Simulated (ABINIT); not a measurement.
Two runs on WO3 (Pm-3m).

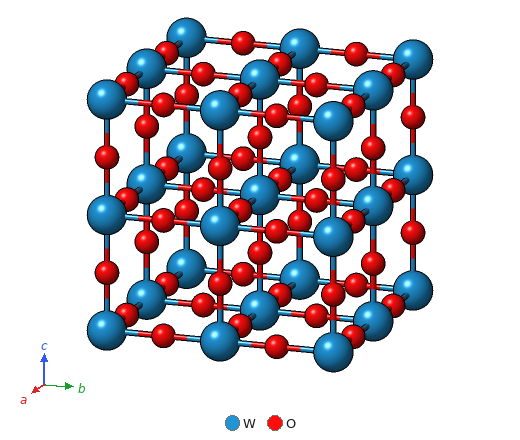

The structure (tungsten blue, oxygen red). 2×2×2 cells are drawn. Some periodic images of atoms are drawn too.

It takes space group Pm-3m (No. 221, cubic). The conventional cell has a = 3.806 Å, b = 3.806 Å, c = 3.806 Å, α = 90.00°, β = 90.00°, γ = 90.00°. W has 6 O at 1.90 Å nearest. Nearest to O lie 2 W at 1.90 Å. Farther neighbours and most contacts between anions are not listed.

```cif
data_structure
_symmetry_space_group_name_H-M 'P 1'
_symmetry_Int_Tables_number 1
_cell_length_a 3.8062
_cell_length_b 3.8062
_cell_length_c 3.8062
_cell_angle_alpha 90.000
_cell_angle_beta 90.000
_cell_angle_gamma 90.000
_cell_volume 55.14
loop_
_atom_site_label
_atom_site_type_symbol
_atom_site_fract_x
_atom_site_fract_y
_atom_site_fract_z
_atom_site_occupancy
W1 W 0.00000 0.00000 0.00000 1
O2 O 0.00000 0.00000 0.50000 1
O3 O 0.00000 0.50000 0.00000 1
O4 O 0.50000 0.00000 0.00000 1
```

The cell and positions are those that the Materials Project relaxed with its own functionals (PBE, PBE+U or r2SCAN), kept fixed. Spin-orbit coupling is left out unless a run names it.

The first (ABINIT, G0W0 on LDA, norm-conserving files, 4×4×4 mesh, 52 bands, screening to 106.1 eV, Godby-Needs plasmon pole) moved the gap on the mesh from 0.54 eV to 1.62 eV.

Q: What gap does the second give (ABINIT, evGW on LDA, norm-conserving files, 4×4×4 mesh, 52 bands, screening to 106.1 eV, Godby-Needs plasmon pole, carried to self-consistency)?

2.17 eV, that is +0.55 eV from the first. Updating W too weakens the screening and widens the gap further.

The 4×4×4 mesh is coarse for this cell, which bears on the long-range parts of exchange and screening.

In the updated screening the q = 0 part is built from Kohn-Sham bands under a rigid shift, the other q from the quasiparticle levels.

Measured cost of this study's runs, whether or not they are used above (ABINIT, LDA, WO3, 4 atoms, cutoff 36 Ha), all on 8 MPI ranks of Arm Neoverse N1, shared host:

| run | k-mesh | bands | screening cutoff | frequencies | runs | wall time |
| --- | --- | --- | --- | --- | --- | --- |
| SCF | 6×6×6 | – | – | – | 1 | 21 s |
| states at fixed density | 4×4×4 | 56 | – | – | 1 | 20 s |
| screening | 4×4×4 | 52 | 3.9 Ha | plasmon pole | 1 | 18 s |
| G0W0 self-energy | 4×4×4 | 52 | 3.9 Ha | plasmon pole | 1 | 5.7 s |
| screening, one cycle | 4×4×4 | 52 | 3.9 Ha | plasmon pole | 6 | 7.3 to 15 s each |
| evGW self-energy, one cycle | 4×4×4 | 52 | 3.9 Ha | plasmon pole | 3 | 76 to 79 s each |

Each time is that of one step. Some steps read the files of earlier runs, which need not all be listed here.

[Paths, hosts, dates, memory and timing lines, banners, echoed tables and standing remarks are left out of the program output.]

[Logs are printed without paths, hosts, clocks, repeated set-up lines and the standing remarks that a program may print on its own settings, such as how far it seeks lower states.]

[Runs of the session that timed out or met a known fault of the program may be left out.]

[Hosts, paths, dates, database ids (printed as entryN), source tags and the programs' standing remarks are cut or masked in the printed files.]

[G0W0 gaps are taken among the corrected bands and points alone; a level outside them can change the order at an edge.]

[Where the unnamed code stands beside ABINIT at settings called matched, ABINIT's density can come from a denser mesh and the files from another edition; pairs whose starting gaps differed by over 0.03 eV were left out, so agreement reads better than it is.]
